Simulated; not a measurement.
# Run report: C₂H₇NSn, geometry relaxation (part 1 of 2)

The run: geometry relaxation of C₂H₇NSn. Method and program: RKS PBE-D4/def2-SVP.

The geometry: force-field start. Figures and captions count atoms from 1; the log counts them from 0 in places.

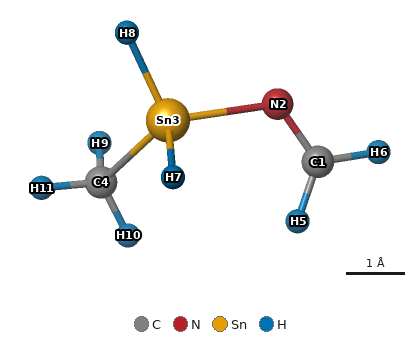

**Figure 1.** The input geometry (ball-and-stick view, seen at a tilt; atoms are numbered from 1 in the order of the input). Sticks mark near contacts. Bond lengths as drawn: C–H 1.07 to 1.18 Å, C–N 1.25 Å, C–Sn 2.09 Å, H–Sn 1.73 to 1.81 Å and N–Sn 2.04 Å.

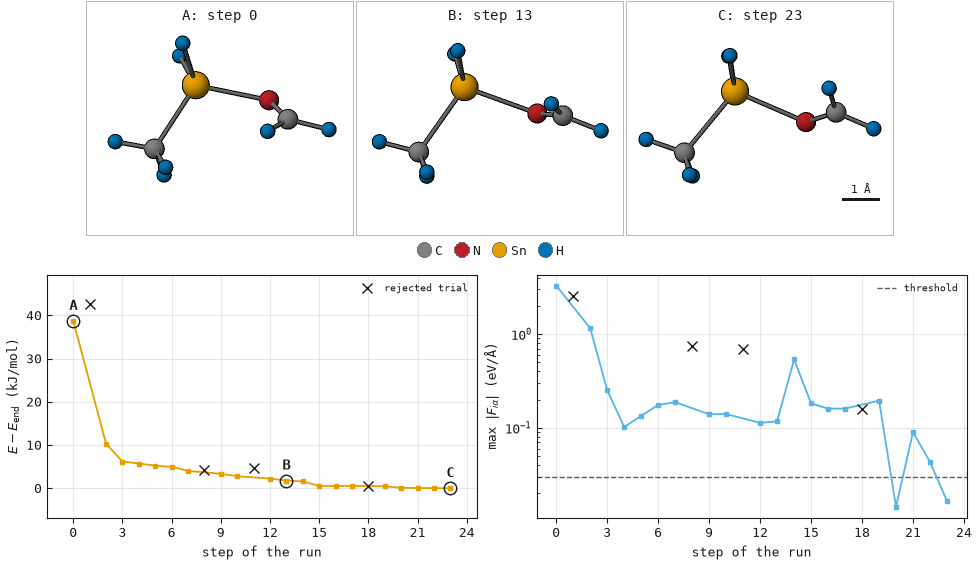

**Figure 2.** Frames of the relaxation (ball-and-stick view, seen at a tilt) above the curves, on which the letters mark them (the first geometry is step 0 here and step 1 in the log).

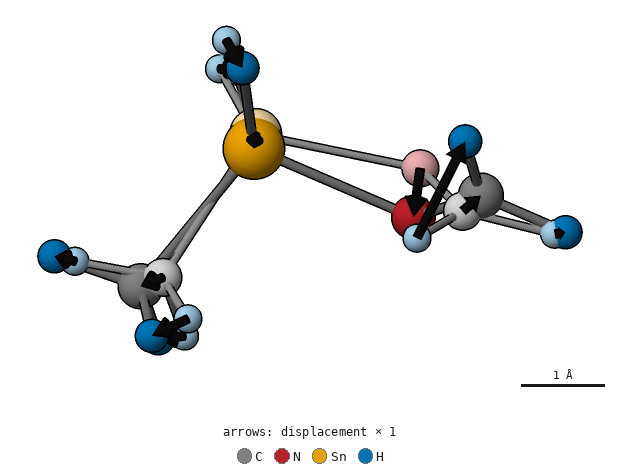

**Figure 3.** Start (faint) and end (solid) with the displacements as black arrows, at true length (ball-and-stick view, seen at a tilt). The two geometries are laid on each other by the best rigid fit. The largest move after the best rigid fit is that of H5, 1.31 Å. By element the largest moves are H 1.31 Å, N 0.61 Å, C 0.35 Å, Sn 0.23 Å. Among the contacts that change: C4–H9 1.183 → 1.107 Å, Sn3–C4 2.093 → 2.164 Å, N2–Sn3 2.040 → 2.109 Å, Sn3–H7 1.809 → 1.745 Å. Among the angles that change: C4–Sn3–H7 107.4° → 112.7°, H10–C4–H11 114.7° → 109.5°, N2–Sn3–C4 111.1° → 106.1°. Over 23 geometry steps the energy falls by 38.7 kJ/mol. The largest force component goes from 3.3 to 0.017 eV/Å. The line search rejected the trial steps at points 1, 8, 11, 18 (counted from 0) and went back. (Atoms are counted from 1 in the order of the input.)

The input and output of the run follow.

## Input file
```yaml
crystal:
  periodic: [false, false, false]
  atoms:
    - {symbol: C, position_ang: [-0.027100, 2.089800, 0.650000]}
    - {symbol: N, position_ang: [-0.302200, 1.075400, 1.328700]}
    - {symbol: Sn, position_ang: [0.354400, -0.749500, 0.697400]}
    - {symbol: C, position_ang: [-0.359600, -1.186100, -1.221100]}
    - {symbol: H, position_ang: [0.483700, 2.075800, -0.309600]}
    - {symbol: H, position_ang: [-0.447700, 3.108600, 0.982400]}
    - {symbol: H, position_ang: [2.160400, -0.708000, 0.605200]}
    - {symbol: H, position_ang: [-0.067100, -1.962800, 1.849700]}
    - {symbol: H, position_ang: [-1.536800, -1.204100, -1.108400]}
    - {symbol: H, position_ang: [-0.121600, -0.412300, -1.916000]}
    - {symbol: H, position_ang: [-0.071000, -2.183900, -1.537700]}
basis:
  gaussian: {orbitals: def2-SVP}
hamiltonian: {xc: pbe, dispersion: d4}
relax: {f_tol: 0.03, max_steps: 200}
```

Launched with:
```bash
dft run in.yaml --threads 4 --pin off --events-out ev --progress --plain --max-ram 10444MiB
```

## The program's output
```
Functional definition: PBE
  name "PBE"
  cite "Perdew, Burke & Ernzerhof, Phys. Rev. Lett. 77, 3865 (1996) doi:10.1103/PhysRevLett.77.3865"
  parent pbe
  parameter kappa = 0.804
  parameter beta = 0.06672455060314922
  exchange = pbe_x(kappa = kappa, mu = beta*pi^2/3)
  correlation = pbe_c(beta = beta)
1185 factors; their error is unknown
mean field evaluation 1: about -9487.0443 eV, gradient 7.2e1 eV
mean field evaluation 2: about -9447.5203 eV, gradient 1.3e2 eV
mean field evaluation 4: about -9499.3125 eV, gradient 1.6e1 eV
mean field evaluation 8: about -9499.9540 eV, gradient 9.5e-2 eV
mean field evaluation 16: about -9499.9129 eV, gradient 4.8e-5 eV
mean field -9499.91287590 eV, -349.1153589170 hartree, gradient 4.8e-5 eV, S^2 0.000000; 0 other end points of the search recorded, 0 dependent functions left out
the calculation of the forces begins
reference -9499.91291678 eV, -349.1153604195 hartree; 24, 24 occupied and 79, 79 virtual orbitals, 1185 factors
relax step   1: F+E_penalty+E_count = -9500.12810419 eV  Δ(F+E_penalty+E_count) = +0.000e0 eV  max|allowed force component| = 3.296e0 eV/Å  Δτ_max = 0.0000 Å  (27 SCF iters, accepted)
these checks for a lower state are left out or cut short: starts, cluster_reference, orbital_swaps, neighbouring_geometries, increment
1185 factors; their error is unknown
mean field -9499.87477029 eV, -349.1139585616 hartree, gradient 1.7e-5 eV, S^2 0.000000; 0 other end points of the search recorded, 0 dependent functions left out
[... from here on the field's lines of each further geometry are left out, up to the last ...]
relax step   2: F+E_penalty+E_count = -9500.08739555 eV  Δ(F+E_penalty+E_count) = +4.071e-2 eV  max|allowed force component| = 2.543e0 eV/Å  Δτ_max = 0.1950 Å  (35 SCF iters, rejected (line search))
relax step   3: F+E_penalty+E_count = -9500.42268184 eV  Δ(F+E_penalty+E_count) = -2.946e-1 eV  max|allowed force component| = 1.156e0 eV/Å  Δτ_max = 0.0975 Å  (29 SCF iters, accepted)
relax step   4: F+E_penalty+E_count = -9500.46529156 eV  Δ(F+E_penalty+E_count) = -4.261e-2 eV  max|allowed force component| = 2.530e-1 eV/Å  Δτ_max = 0.1000 Å  (30 SCF iters, accepted)
relax step   5: F+E_penalty+E_count = -9500.46996487 eV  Δ(F+E_penalty+E_count) = -4.673e-3 eV  max|allowed force component| = 1.022e-1 eV/Å  Δτ_max = 0.0617 Å  (29 SCF iters, accepted)
relax step   6: F+E_penalty+E_count = -9500.47524440 eV  Δ(F+E_penalty+E_count) = -5.280e-3 eV  max|allowed force component| = 1.343e-1 eV/Å  Δτ_max = 0.1447 Å  (29 SCF iters, accepted)
relax step   7: F+E_penalty+E_count = -9500.47793642 eV  Δ(F+E_penalty+E_count) = -2.692e-3 eV  max|allowed force component| = 1.759e-1 eV/Å  Δτ_max = 0.0399 Å  (30 SCF iters, accepted)
relax step   8: F+E_penalty+E_count = -9500.48767731 eV  Δ(F+E_penalty+E_count) = -9.741e-3 eV  max|allowed force component| = 1.882e-1 eV/Å  Δτ_max = 0.2000 Å  (28 SCF iters, accepted)
relax step   9: F+E_penalty+E_count = -9500.48551769 eV  Δ(F+E_penalty+E_count) = +2.160e-3 eV  max|allowed force component| = 7.422e-1 eV/Å  Δτ_max = 0.1950 Å  (28 SCF iters, rejected (line search))
relax step  10: F+E_penalty+E_count = -9500.49461060 eV  Δ(F+E_penalty+E_count) = -6.933e-3 eV  max|allowed force component| = 1.401e-1 eV/Å  Δτ_max = 0.0975 Å  (29 SCF iters, accepted)
relax step  11: F+E_penalty+E_count = -9500.50055941 eV  Δ(F+E_penalty+E_count) = -5.949e-3 eV  max|allowed force component| = 1.406e-1 eV/Å  Δτ_max = 0.0973 Å  (29 SCF iters, accepted)
relax step  12: F+E_penalty+E_count = -9500.48188368 eV  Δ(F+E_penalty+E_count) = +1.868e-2 eV  max|allowed force component| = 6.955e-1 eV/Å  Δτ_max = 0.1475 Å  (29 SCF iters, rejected (line search))
relax step  13: F+E_penalty+E_count = -9500.50601699 eV  Δ(F+E_penalty+E_count) = -5.458e-3 eV  max|allowed force component| = 1.133e-1 eV/Å  Δτ_max = 0.0738 Å  (29 SCF iters, accepted)
relax step  14: F+E_penalty+E_count = -9500.51093843 eV  Δ(F+E_penalty+E_count) = -4.921e-3 eV  max|allowed force component| = 1.175e-1 eV/Å  Δτ_max = 0.0733 Å  (29 SCF iters, accepted)
relax step  15: F+E_penalty+E_count = -9500.51294520 eV  Δ(F+E_penalty+E_count) = -2.007e-3 eV  max|allowed force component| = 5.371e-1 eV/Å  Δτ_max = 0.1095 Å  (29 SCF iters, accepted)
relax step  16: F+E_penalty+E_count = -9500.52364697 eV  Δ(F+E_penalty+E_count) = -1.070e-2 eV  max|allowed force component| = 1.826e-1 eV/Å  Δτ_max = 0.1688 Å  (28 SCF iters, accepted)
relax step  17: F+E_penalty+E_count = -9500.52379720 eV  Δ(F+E_penalty+E_count) = -1.502e-4 eV  max|allowed force component| = 1.604e-1 eV/Å  Δτ_max = 0.0196 Å  (30 SCF iters, accepted)
relax step  18: F+E_penalty+E_count = -9500.52384256 eV  Δ(F+E_penalty+E_count) = -4.536e-5 eV  max|allowed force component| = 1.607e-1 eV/Å  Δτ_max = 0.0032 Å  (22 SCF iters, accepted)
relax step  19: F+E_penalty+E_count = -9500.52367829 eV  Δ(F+E_penalty+E_count) = +1.643e-4 eV  max|allowed force component| = 1.582e-1 eV/Å  Δτ_max = 0.0625 Å  (29 SCF iters, rejected (line search))
relax step  20: F+E_penalty+E_count = -9500.52455236 eV  Δ(F+E_penalty+E_count) = -7.098e-4 eV  max|allowed force component| = 1.953e-1 eV/Å  Δτ_max = 0.0305 Å  (30 SCF iters, accepted)
relax step  21: F+E_penalty+E_count = -9500.52819934 eV  Δ(F+E_penalty+E_count) = -3.647e-3 eV  max|allowed force component| = 1.447e-2 eV/Å  Δτ_max = 0.0783 Å  (29 SCF iters, accepted)
relax step  22: F+E_penalty+E_count = -9500.52875436 eV  Δ(F+E_penalty+E_count) = -5.550e-4 eV  max|allowed force component| = 9.003e-2 eV/Å  Δτ_max = 0.0525 Å  (29 SCF iters, accepted)
relax step  23: F+E_penalty+E_count = -9500.52910338 eV  Δ(F+E_penalty+E_count) = -3.490e-4 eV  max|allowed force component| = 4.342e-2 eV/Å  Δτ_max = 0.0187 Å  (30 SCF iters, accepted)
the calculation of the forces begins
reference -9500.32186919 eV, -349.1303891434 hartree; 24, 24 occupied and 79, 79 virtual orbitals, 1185 factors
relax step  24: F+E_penalty+E_count = -9500.52927328 eV  Δ(F+E_penalty+E_count) = -1.699e-4 eV  max|allowed force component| = 1.659e-2 eV/Å  Δτ_max = 0.0174 Å  (30 SCF iters, accepted)
1185 factors; their error is unknown
mean field evaluation 192: about -9500.3218 eV, gradient 4.1e-2 eV
mean field -9500.32182795 eV, -349.1303876279 hartree, gradient 1.9e-5 eV, S^2 0.000000; 1 other end points of the search recorded, 0 dependent functions left out
the calculation of the forces begins
reference -9500.32186919 eV, -349.1303891434 hartree; 24, 24 occupied and 79, 79 virtual orbitals, 1185 factors
Total energy: -9500.52931452 eV, -349.1380126187 hartree
Atom 0 at     0.059610     2.240469     0.882729 Å, force    -0.014652     0.005266    -0.005440 eV/Å
Atom 1 at    -0.627470     1.168487     0.838203 Å, force     0.012219    -0.008088     0.003270 eV/Å
Atom 2 at     0.366775    -0.657147     0.479716 Å, force    -0.011958    -0.000256    -0.003091 eV/Å
Atom 3 at    -0.525267    -1.484602    -1.309505 Å, force    -0.006772     0.007699     0.010063 eV/Å
Atom 4 at     1.172708     2.330931     0.758172 Å, force     0.016586    -0.003659     0.001427 eV/Å
Atom 5 at    -0.456384     3.217519     1.060993 Å, force    -0.006863    -0.000109     0.002654 eV/Å
Atom 6 at     2.074344    -0.345501     0.297930 Å, force     0.002713     0.000065    -0.000762 eV/Å
Atom 7 at     0.053254    -1.656448     1.858031 Å, force     0.000478     0.004961    -0.002562 eV/Å
Atom 8 at    -1.619592    -1.557304    -1.162458 Å, force     0.000922    -0.005324     0.000599 eV/Å
Atom 9 at    -0.318071    -0.821462    -2.170516 Å, force     0.007435    -0.004135    -0.003438 eV/Å
Atom 10 at    -0.114506    -2.492041    -1.512694 Å, force    -0.000107     0.003580    -0.002718 eV/Å
Dipole moment:     0.208907    -0.085471    -0.178999 e Å
```

## Trajectory as extended XYZ (Å, eV, eV/Å), 19 of the 24 frames kept, from step=1 to step=24
```
11
Properties=species:S:1:pos:R:3:forces:R:3 step=1 energy=-9500.12810
C    -0.0271    2.0898    0.6500   -1.0107   1.7630   0.1497
N    -0.3022    1.0754    1.3287   -0.6401  -0.4865   1.4332
Sn    0.3544   -0.7495    0.6974    1.8796  -0.9275   0.5117
C    -0.3596   -1.1861   -1.2211   -3.2961  -0.5586   0.7328
H     0.4837    2.0758   -0.3096    0.7252   0.3223  -0.9677
H    -0.4477    3.1086    0.9824    0.5162  -0.6086  -0.2873
H     2.1604   -0.7080    0.6052   -0.6655   0.0456   0.1034
H    -0.0671   -1.9628    1.8497   -0.1326   0.0798   0.0536
H    -1.5368   -1.2041   -1.1084    1.8068   0.0253  -0.3379
H    -0.1216   -0.4123   -1.9160    0.4547   0.8447  -1.0343
H    -0.0710   -2.1839   -1.5377    0.3625  -0.4996  -0.3571
11
Properties=species:S:1:pos:R:3:forces:R:3 step=2 energy=-9500.08740 accepted=F
C    -0.2001    2.0782    0.5608    2.5434   0.0162   1.7706
N    -0.2490    1.0653    1.3683   -0.9255   0.9239  -0.8283
Sn    0.4767   -0.7948    0.7147   -0.7952  -0.1418  -0.0644
C    -0.4227   -1.1979   -1.2242   -0.9144  -0.1738   0.3891
H     0.5907    2.1309   -0.2782   -1.2170   0.0333  -0.1172
H    -0.4234    3.1158    1.0106   -0.5019  -0.8090  -0.7102
H     2.1599   -0.6897    0.6447    0.6476  -0.0226  -0.0399
H    -0.0813   -1.9413    1.8869    0.0821   0.0567  -0.0160
H    -1.5520   -1.2197   -1.1654    0.7202   0.0569   0.1521
H    -0.1422   -0.4128   -1.9342    0.2153   0.1787  -0.3056
H    -0.0912   -2.1910   -1.5634    0.1454  -0.1184  -0.2302
11
Properties=species:S:1:pos:R:3:forces:R:3 step=4 energy=-9500.46529
C    -0.0560    2.1426    0.6690    0.0642  -0.1182  -0.1235
N    -0.3108    1.0788    1.3183   -0.1751  -0.0037   0.1927
Sn    0.4353   -0.7972    0.6955    0.1233   0.0340   0.0037
C    -0.4304   -1.2478   -1.2385   -0.2530   0.0369   0.0893
H     0.5836    2.2166   -0.2498    0.0423   0.1055  -0.0611
H    -0.4930    3.1221    0.9978    0.0301  -0.0830   0.0272
H     2.1728   -0.7220    0.6167   -0.0184  -0.0063  -0.0064
H    -0.0700   -1.9197    1.9047   -0.0153   0.0215   0.0351
H    -1.5378   -1.2431   -1.1361    0.1673   0.0123  -0.0612
H    -0.1226   -0.4518   -1.9405   -0.0203  -0.0156  -0.1088
H    -0.1057   -2.2357   -1.6164    0.0548   0.0166   0.0131
11
Properties=species:S:1:pos:R:3:forces:R:3 step=5 energy=-9500.46997
C    -0.0456    2.1247    0.6675   -0.1022   0.0837   0.0991
N    -0.3362    1.0702    1.3194    0.0456   0.0090   0.0047
Sn    0.4362   -0.7905    0.6923   -0.0276   0.0333  -0.0178
C    -0.4392   -1.2397   -1.2423    0.0149   0.0971   0.0086
H     0.6032    2.2196   -0.2447    0.0486  -0.0601  -0.0052
H    -0.4724    3.1008    1.0124    0.0077   0.0297  -0.0474
H     2.1714   -0.7088    0.6160   -0.0033  -0.0070  -0.0137
H    -0.0776   -1.8963    1.9166    0.0148  -0.0105  -0.0257
H    -1.5411   -1.2567   -1.1473   -0.0074  -0.0976   0.0180
H    -0.1680   -0.4602   -1.9814    0.0724  -0.0201   0.0518
H    -0.0654   -2.2204   -1.5882   -0.0634  -0.0574  -0.0724
```

Cost: the run behind this (11 atoms in its input) took 22 s (wall time) on 4 threads of Arm Neoverse V2. The host was shared with other jobs. The program was a development build.
